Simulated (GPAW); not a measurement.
# Cost against accuracy in the optics of AlN

How far do the settings move the optical read-outs of AlN? The cell comes from an older database entry, whose edges can differ from later determinations, mostly by under a per cent.

Main program and level: GPAW 26.7.0; DFT, PBE, plane-wave PAW (GPAW data sets), scalar-relativistic, RPA, optical limit.

The database entry behind the starting cell differs from later determinations by our own check (inner coordinate u about 0.002 short), so it need not match the best structure at ambient conditions.

### 1. Starting point

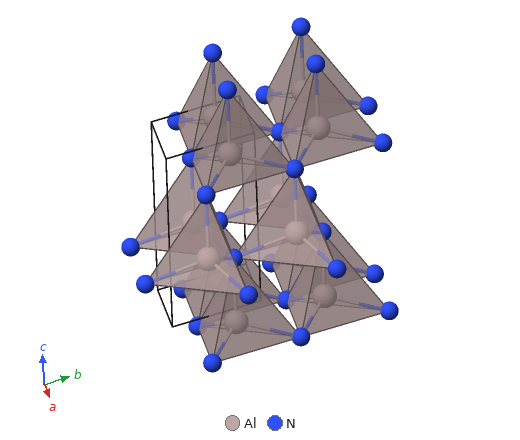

The cell as given, slightly off an axis (aluminium light grey, nitrogen blue). 2×2×1 cells are drawn. Some periodic images of atoms are drawn too.

Structure file:

```xyz
4
Lattice="3.1130 0.0000 0.0000 -1.5565 2.6959 0.0000 0.0000 0.0000 4.9810" Properties=species:S:1:pos:R:3 pbc="T T T"
Al    1.5565    0.8986    2.4905
Al    0.0000    1.7973    0.0000
N     1.5565    0.8986    4.3833
N     0.0000    1.7973    1.8928
```

### 2. Bands for the response

The response needs many more empty bands than the density does.

This step: DFT, PBE, plane-wave PAW (GPAW data sets), scalar-relativistic, bands at fixed density (GPAW 26.7.0).

The input, nscf.py:

```python
from ase.dft.bandgap import bandgap
from gpaw import GPAW, FermiDirac

calc = GPAW('gs.gpw').fixed_density(kpts={'size': (12, 12, 7), 'gamma': True}, nbands=39, convergence={'bands': 33},
                                    occupations=FermiDirac(0.001), txt='nscf.txt')
print('gap (eV)', bandgap(calc, output=None)[0])
print('direct gap (eV)', bandgap(calc, direct=True, output=None)[0])
print('top band over the Fermi level (eV)', min(calc.get_eigenvalues(kpt=k)[32] for k in range(len(calc.get_ibz_k_points()))) - calc.get_fermi_level())
calc.write('full.gpw', mode='all')
```

Started as:

```console
OMP_NUM_THREADS=1 python nscf.py
```

Numbers of over 12 decimals in the logs are rounded to 6 here.

Log:

```text
Diagonalizing LCAO Hamiltonian
Converting LCAO to pw mode
convergence criteria:
- Maximum integral of absolute [eigenst]ate change: 4e-08 eV^2 / valence electron
maximum number of iterations: 150

SCF iterations
|iter     |      energy | eigst |  dens |
|iter:   1||             | +3.36 |       |
|iter:   2||             | +1.85 |       |
|iter:   3||             | +0.75 |       |
[...]
|iter:  11||             | -6.22 |       |
|iter:  12||             | -6.92 |       |
|iter:  13||             | -7.49c|       |
SCF steps: 13
  __  _  _
 | _ |_)|_||  |
 |__||  | ||/\| - 26.7.0

Versions:
  Python: 3.12.14
  ASE:    3.29.0
  Numpy:  2.5.5
  Scipy:  1.18.1
  Libxc:  7.0.0

Input parameters:
  mode=PW(ecut=550.0),
  convergence={'bands': 33},
  gpts=array([18, 18, 27]),
  kpts=MonkhorstPack(size=(12, 12, 7), gamma=True),
  maxiter=150,
  nbands=39,
  occupations=Occupations(name='fermi-dirac', width=0.001, fixmagmom=False),
  parallel={},
  xc=XC(name='PBE')

--- standard output ---
gap (eV) 4.172592
direct gap (eV) 4.172592
top band over the Fermi level (eV) 30.620178
```

Run time: 2.2 min. Hardware: 1 thread of Arm Neoverse V1, shared host; peak memory 0.26 GiB.

Numbers from this step:

| Item | Value |
| --- | --- |
| gap on the k-mesh | 4.173 eV |
| direct gap on the mesh | 4.173 eV |

### 3. Dielectric function, RPA

Transitions between filled and empty bands, summed over the zone, give the optical response, so mesh, band count and broadening shape it.

The induced potential is part of this response.

This step: DFT, PBE, plane-wave PAW (GPAW data sets), scalar-relativistic, RPA, optical limit (GPAW 26.7.0).

The input, df.py:

```python
from gpaw.response.df import DielectricFunction

df = DielectricFunction('full.gpw', frequencies={'type': 'nonlinear', 'domega0': 0.03, 'omega2': 8},
                        ecut=70,
                        eta=0.12,
                        nbands=33,
                        txt='df.txt')
for direction in ['x', 'z']:
    df.get_dielectric_function(xc='RPA', direction=direction, filename=f'df_{direction}.csv')
```

Started as:

```console
OMP_NUM_THREADS=1 python df.py
```

Log:

```text
Using integrator: PointIntegrator
NonLinearFrequencyDescriptor(from 0.000 to 50.231 eV, 466 points)
Nonperiodic BCs:  [False False False]
Using integrator: PointIntegrator
NonLinearFrequencyDescriptor(from 0.000 to 50.231 eV, 466 points)
Nonperiodic BCs:  [False False False]

Calculating chi0 body with:
    Ground state adapter containing:
    Number of spins: 1
    Number of kpoints: 1008
    Number of irreducible kpoints: 112
    Number of completely occupied states: 8
    Number of partially occupied states: 8

    Linear response parametrization:
    q_c: [0.0, 0.0, 0.0]
[...]
Calculating chi0 optical extensions with:
    Ground state adapter containing:
    Number of spins: 1
    Number of kpoints: 1008
    Number of irreducible kpoints: 112
    Number of completely occupied states: 8
    Number of partially occupied states: 8

    Linear response parametrization:
    Number of frequency points: 466
    Planewave cutoff: 70.0
    Number of bands: 33
    Number of planewaves: 55
    Broadening (eta): 0.12
Integrating chi0 head and wings.

Symmetries of q_c:
    Direct symmetries (Uq -> q): 6
    Indirect symmetries (TUq -> q): 6
In total 12 allowed symmetries.

112 groups of equivalent kpoints. 88.888889% reduction.

Integral kind: spectral function wings
```

The job ended after 14 s (1 thread; peak memory 0.27 GiB).

Read-outs, printed or worked out from the files:

| Quantity | Value |
| --- | --- |
| electronic dielectric constant ε∞, mean over x, y and z (by symmetry where fewer were run) | 4.315 |
| main peak of Im epsilon, first axis | 7.969 eV |

The Im ε has structure finer than the step of the table below, so its rows give means over 0.5 eV, whole bins alone (the curve runs from 0 to 14.0 eV). Peaks (eV: height): E ∥ x 7.97: 8.45, 8.58: 6.49; E ∥ z 6.71: 8.88, 8.77: 4.65, 9.68: 5.68, 11.87: 5.23.

Values under the direct gap are tails of Lorentzian lines. The Im ε by photon energy; means over each step:

```
photon energy (eV)    E ∥ x    E ∥ z
               0.5  0.00539  0.00639
               1.0   0.0111   0.0132
               1.5   0.0175   0.0210
               2.0   0.0252   0.0304
               2.5   0.0351   0.0428
               3.0   0.0489   0.0610
               3.5   0.0718   0.0942
               4.0    0.139    0.244
               4.5    0.433    0.701
               5.0     1.00     1.03
               5.5     1.12     1.66
               6.0     2.31     3.55
               6.5     4.09     7.56
               7.0     5.77     8.02
               7.5     6.67     7.26
               8.0     7.61     5.19
               8.5     6.07     3.46
               9.0     4.95     3.71
               9.5     4.01     5.12
              10.0     3.72     4.81
              10.5     3.85     3.94
              11.0     3.94     3.26
              11.5     3.56     3.45
              12.0     4.06     4.83
              12.5     4.24     4.25
              13.0     4.16     4.17
              13.5     3.59     3.09
```

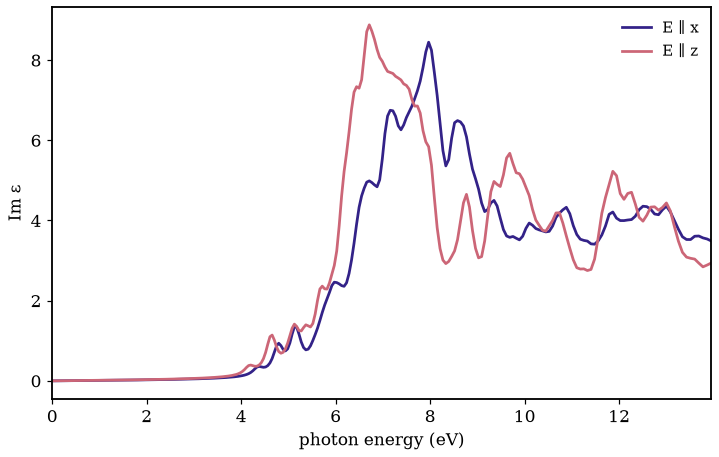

Im ε against photon energy.

### 4. Scissors of 0.25 eV

The gap is opened by hand; the transitions move up and the static response falls.

df.py: that of step 3 with these lines changed.

```diff
@@ -6,2 +6,3 @@
                         nbands=33,
+                        eshift=0.25,
                         txt='df.txt')
```

Started as:

```console
OMP_NUM_THREADS=1 python df.py
```

Log:

```text
Using integrator: PointIntegrator
NonLinearFrequencyDescriptor(from 0.000 to 50.231 eV, 466 points)
Nonperiodic BCs:  [False False False]
Using integrator: PointIntegrator
NonLinearFrequencyDescriptor(from 0.000 to 50.231 eV, 466 points)
Nonperiodic BCs:  [False False False]

Calculating chi0 body with:
    Ground state adapter containing:
    Number of spins: 1
    Number of kpoints: 1008
    Number of irreducible kpoints: 112
    Number of completely occupied states: 8
    Number of partially occupied states: 8

    Linear response parametrization:
    q_c: [0.0, 0.0, 0.0]
[...]
Calculating chi0 optical extensions with:
    Ground state adapter containing:
    Number of spins: 1
    Number of kpoints: 1008
    Number of irreducible kpoints: 112
    Number of completely occupied states: 8
    Number of partially occupied states: 8

    Linear response parametrization:
    Number of frequency points: 466
    Planewave cutoff: 70.0
    Number of bands: 33
    Number of planewaves: 55
    Broadening (eta): 0.12
Integrating chi0 head and wings.

Symmetries of q_c:
    Direct symmetries (Uq -> q): 6
    Indirect symmetries (TUq -> q): 6
In total 12 allowed symmetries.

112 groups of equivalent kpoints. 88.888889% reduction.

Integral kind: spectral function wings
```

It took 14 s on 1 thread; peak memory 0.27 GiB.

This step gave:

- electronic dielectric constant ε∞, mean over x, y and z (by symmetry where fewer were run): 4.226
- main peak of Im epsilon, first axis: 8.218 eV

The runs together, line E ∥ x. Im ε, E ∥ x against photon energy; read off at these points:

```
photon energy (eV)  base run  scissors of 0.25 eV
              0.00         0                    0
              0.50   0.00538              0.00488
              1.00    0.0111               0.0100
              1.50    0.0175               0.0157
              2.00    0.0251               0.0225
              2.50    0.0349               0.0308
              3.00    0.0486               0.0421
              3.50    0.0707               0.0589
              4.00     0.125               0.0904
              4.50     0.343                0.257
              5.00     0.855                0.861
              5.50     0.966                 1.05
              6.00      2.46                 1.83
              6.50      4.36                 2.52
              7.00      5.70                 4.96
              7.50      6.58                 6.63
              8.00      8.34                 7.31
              8.21      6.41                 8.44
              8.50      6.34                 5.96
              8.58      6.49                 5.38
              9.00      4.88                 6.15
              9.50      3.99                 4.36
             10.00      3.73                 3.58
             10.50      3.73                 3.81
             10.88      4.33                 3.99
             11.00      3.99                 4.19
             11.50      3.43                 3.49
             12.00      4.02                 4.02
             12.50      4.35                 4.02
             13.00      4.36                 4.17
             13.50      3.53                 3.80
```

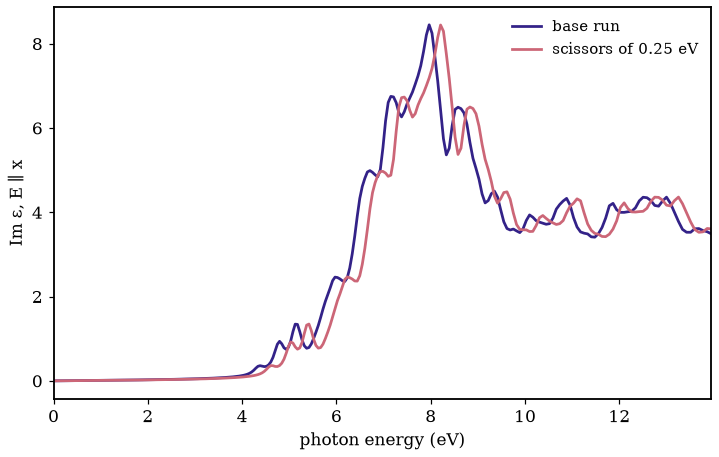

Im ε, E ∥ x, plotted against photon energy.

ε∞ goes from 4.31 to 4.23 and the main peak goes from 7.97 to 8.22 eV, at about the same cost with the bands' step included (this step alone took 14 s, against 14 s).

The most distinct maxima of the Im ε, E ∥ x (base run) lie at 7.97 and 8.58 eV, the highest at 7.97 eV. 

### 5. Scissors of 0.5 eV

A scissors shift moves all empty bands up rigidly, as a cheap stand-in for the quasiparticle correction.

df.py: that of step 4 with these lines changed.

```diff
@@ -6,3 +6,3 @@
                         nbands=33,
-                        eshift=0.25,
+                        eshift=0.5,
                         txt='df.txt')
```

Started as:

```console
OMP_NUM_THREADS=1 python df.py
```

Log:

```text
Using integrator: PointIntegrator
NonLinearFrequencyDescriptor(from 0.000 to 50.231 eV, 466 points)
Nonperiodic BCs:  [False False False]
Using integrator: PointIntegrator
NonLinearFrequencyDescriptor(from 0.000 to 50.231 eV, 466 points)
Nonperiodic BCs:  [False False False]

Calculating chi0 body with:
    Ground state adapter containing:
    Number of spins: 1
    Number of kpoints: 1008
    Number of irreducible kpoints: 112
    Number of completely occupied states: 8
    Number of partially occupied states: 8

    Linear response parametrization:
    q_c: [0.0, 0.0, 0.0]
[...]
Calculating chi0 optical extensions with:
    Ground state adapter containing:
    Number of spins: 1
    Number of kpoints: 1008
    Number of irreducible kpoints: 112
    Number of completely occupied states: 8
    Number of partially occupied states: 8

    Linear response parametrization:
    Number of frequency points: 466
    Planewave cutoff: 70.0
    Number of bands: 33
    Number of planewaves: 55
    Broadening (eta): 0.12
Integrating chi0 head and wings.

Symmetries of q_c:
    Direct symmetries (Uq -> q): 6
    Indirect symmetries (TUq -> q): 6
In total 12 allowed symmetries.

112 groups of equivalent kpoints. 88.888889% reduction.

Integral kind: spectral function wings
```

Wall time 14 s (1 thread); peak memory 0.27 GiB.

Numbers from this step:

- electronic dielectric constant ε∞, mean over x, y and z (by symmetry where fewer were run): 4.142
- main peak of Im epsilon, first axis: 8.468 eV

The runs together, line E ∥ x. Im ε, E ∥ x against photon energy; read off at these points:

```
photon energy (eV)  base run  scissors of 0.5 eV
              0.00         0                   0
              0.50   0.00538             0.00444
              1.00    0.0111             0.00910
              1.50    0.0175              0.0142
              2.00    0.0251              0.0202
              2.50    0.0349              0.0275
              3.00    0.0486              0.0370
              3.50    0.0707              0.0504
              4.00     0.125              0.0723
              4.50     0.343               0.127
              5.00     0.855               0.345
              5.50     0.966               0.860
              6.00      2.46               0.967
              6.50      4.36                2.47
              7.00      5.70                4.36
              7.50      6.58                5.72
              8.00      8.34                6.60
              8.50      6.34                8.35
              8.58      6.49                7.76
              9.00      4.88                6.32
              9.50      3.99                4.90
             10.00      3.73                4.00
             10.50      3.73                3.73
             10.88      4.33                3.74
             11.00      3.99                3.74
             11.50      3.43                4.00
             12.00      4.02                3.45
             12.50      4.35                4.03
             13.00      4.36                4.36
             13.50      3.53                4.35
```

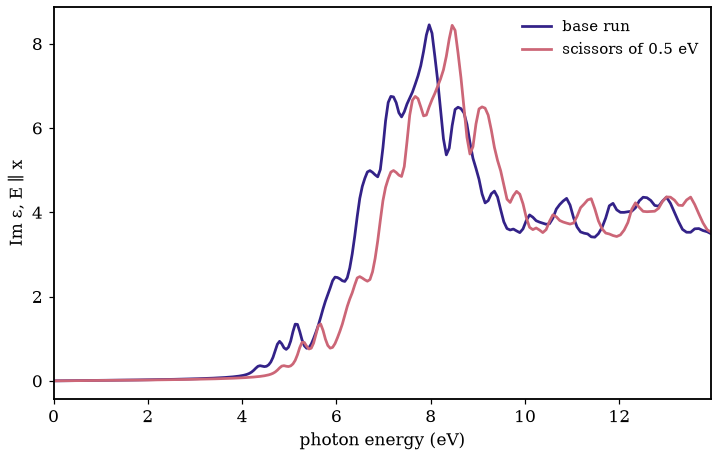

Im ε, E ∥ x, plotted against photon energy.

ε∞ goes from 4.31 to 4.14 and the main peak goes from 7.97 to 8.47 eV, at about the same cost with the bands' step included (this step alone took 14 s, against 14 s).

The most distinct maxima of the Im ε, E ∥ x (base run) lie at 7.97 and 8.58 eV, the highest at 7.97 eV. 

### 6. Scissors of 0.75 eV

df.py: that of step 5 with these lines changed.

```diff
@@ -6,3 +6,3 @@
                         nbands=33,
-                        eshift=0.5,
+                        eshift=0.75,
                         txt='df.txt')
```

Started as:

```console
OMP_NUM_THREADS=1 python df.py
```

Log:

```text
Using integrator: PointIntegrator
NonLinearFrequencyDescriptor(from 0.000 to 50.231 eV, 466 points)
Nonperiodic BCs:  [False False False]
Using integrator: PointIntegrator
NonLinearFrequencyDescriptor(from 0.000 to 50.231 eV, 466 points)
Nonperiodic BCs:  [False False False]

Calculating chi0 body with:
    Ground state adapter containing:
    Number of spins: 1
    Number of kpoints: 1008
    Number of irreducible kpoints: 112
    Number of completely occupied states: 8
    Number of partially occupied states: 8

    Linear response parametrization:
    q_c: [0.0, 0.0, 0.0]
[...]
Calculating chi0 optical extensions with:
    Ground state adapter containing:
    Number of spins: 1
    Number of kpoints: 1008
    Number of irreducible kpoints: 112
    Number of completely occupied states: 8
    Number of partially occupied states: 8

    Linear response parametrization:
    Number of frequency points: 466
    Planewave cutoff: 70.0
    Number of bands: 33
    Number of planewaves: 55
    Broadening (eta): 0.12
Integrating chi0 head and wings.

Symmetries of q_c:
    Direct symmetries (Uq -> q): 6
    Indirect symmetries (TUq -> q): 6
In total 12 allowed symmetries.

112 groups of equivalent kpoints. 88.888889% reduction.

Integral kind: spectral function wings
```

Wall time 14 s (1 thread); peak memory 0.27 GiB.

Read-outs, printed or worked out from the files:

| Quantity | Value |
| --- | --- |
| electronic dielectric constant ε∞, mean over x, y and z (by symmetry where fewer were run) | 4.064 |
| main peak of Im epsilon, first axis | 8.718 eV |

The Im ε, E ∥ x has structure finer than the step of the table below, so its rows give means over 1 eV, whole bins alone (the curve runs from 0 to 14.0 eV). Peaks (eV: height): base run 8.0: 8.45, 8.6: 6.49; scissors of 0.75 eV 8.7: 8.44, 9.3: 6.50.

The runs together, line E ∥ x. The Im ε, E ∥ x by photon energy; means over each step:

```
photon energy (eV)  base run  scissors of 0.75 eV
                 1    0.0112              0.00836
                 2    0.0255               0.0184
                 3    0.0499               0.0332
                 4     0.173               0.0628
                 5     0.851                0.289
                 6      2.34                 1.06
                 7      5.69                 3.20
                 8      6.97                 6.23
                 9      5.16                 6.85
                10      3.72                 4.49
                11      3.83                 3.79
                12      3.99                 3.76
                13      4.05                 4.16
```

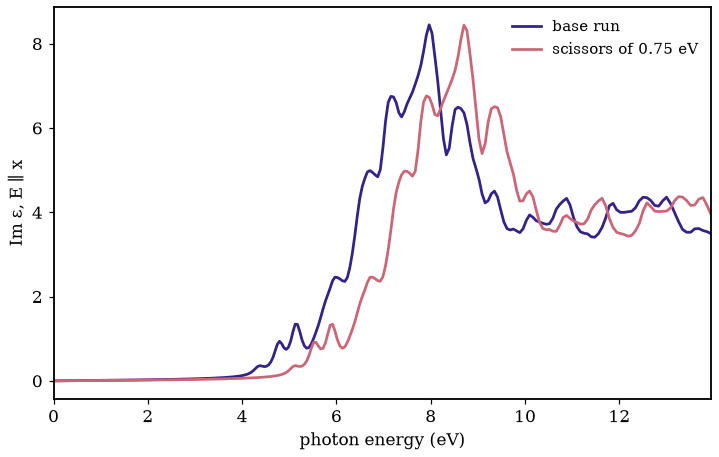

Im ε, E ∥ x against photon energy.

ε∞ goes from 4.31 to 4.06 and the main peak goes from 7.97 to 8.72 eV, at about the same cost with the bands' step included (this step alone took 14 s, against 14 s).

### 7. Scissors of 1 eV

df.py: that of step 6 with these lines changed.

```diff
@@ -6,3 +6,3 @@
                         nbands=33,
-                        eshift=0.75,
+                        eshift=1,
                         txt='df.txt')
```

Started as:

```console
OMP_NUM_THREADS=1 python df.py
```

Log:

```text
Using integrator: PointIntegrator
NonLinearFrequencyDescriptor(from 0.000 to 50.231 eV, 466 points)
Nonperiodic BCs:  [False False False]
Using integrator: PointIntegrator
NonLinearFrequencyDescriptor(from 0.000 to 50.231 eV, 466 points)
Nonperiodic BCs:  [False False False]

Calculating chi0 body with:
    Ground state adapter containing:
    Number of spins: 1
    Number of kpoints: 1008
    Number of irreducible kpoints: 112
    Number of completely occupied states: 8
    Number of partially occupied states: 8

    Linear response parametrization:
    q_c: [0.0, 0.0, 0.0]
[...]
Calculating chi0 optical extensions with:
    Ground state adapter containing:
    Number of spins: 1
    Number of kpoints: 1008
    Number of irreducible kpoints: 112
    Number of completely occupied states: 8
    Number of partially occupied states: 8

    Linear response parametrization:
    Number of frequency points: 466
    Planewave cutoff: 70.0
    Number of bands: 33
    Number of planewaves: 55
    Broadening (eta): 0.12
Integrating chi0 head and wings.

Symmetries of q_c:
    Direct symmetries (Uq -> q): 6
    Indirect symmetries (TUq -> q): 6
In total 12 allowed symmetries.

112 groups of equivalent kpoints. 88.888889% reduction.

Integral kind: spectral function wings
```

The job ended after 15 s (1 thread; peak memory 0.27 GiB).

This step gave:

```
electronic dielectric constant ε∞, mean over x, y and z (by symmetry where fewer were run) : 3.988
main peak of Im epsilon, first axis                                                        : 8.969 eV
```

The Im ε, E ∥ x has structure finer than the step of the table below, so its rows give means over 1 eV, whole bins alone (the curve runs from 0 to 14.0 eV). Peaks (eV: height): base run 8.0: 8.45, 8.6: 6.49; scissors of 1 eV 9.0: 8.45, 9.6: 6.51.

The runs together, line E ∥ x. The Im ε, E ∥ x by photon energy; means over each step:

```
photon energy (eV)  base run  scissors of 1 eV
                 1    0.0112           0.00765
                 2    0.0255            0.0167
                 3    0.0499            0.0296
                 4     0.173            0.0532
                 5     0.851             0.175
                 6      2.34             0.852
                 7      5.69              2.35
                 8      6.97              5.70
                 9      5.16              6.99
                10      3.72              5.17
                11      3.83              3.73
                12      3.99              3.84
                13      4.05              4.00
```

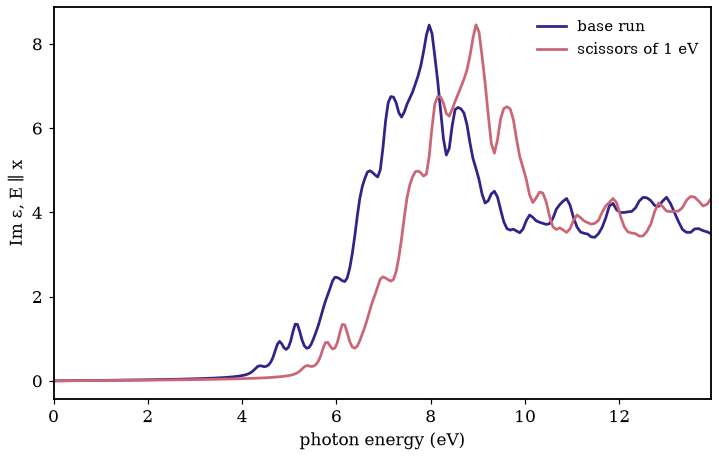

Im ε, E ∥ x against photon energy.

ε∞ goes from 4.31 to 3.99 and the main peak goes from 7.97 to 8.97 eV, at about the same cost with the bands' step included (this step alone took 15 s, against 14 s).

(Continued in part 2 of 2.)

[Machine, clock and banner lines and Python warnings are left out of the logs.]

[Logs are printed without paths, hosts, clocks, repeated set-up lines and the standing remarks that a program may print on its own settings, such as how far it seeks lower states.]

[Hosts, paths, dates, database ids (printed as entryN), source tags and the programs' standing remarks are cut or masked in the printed files.]
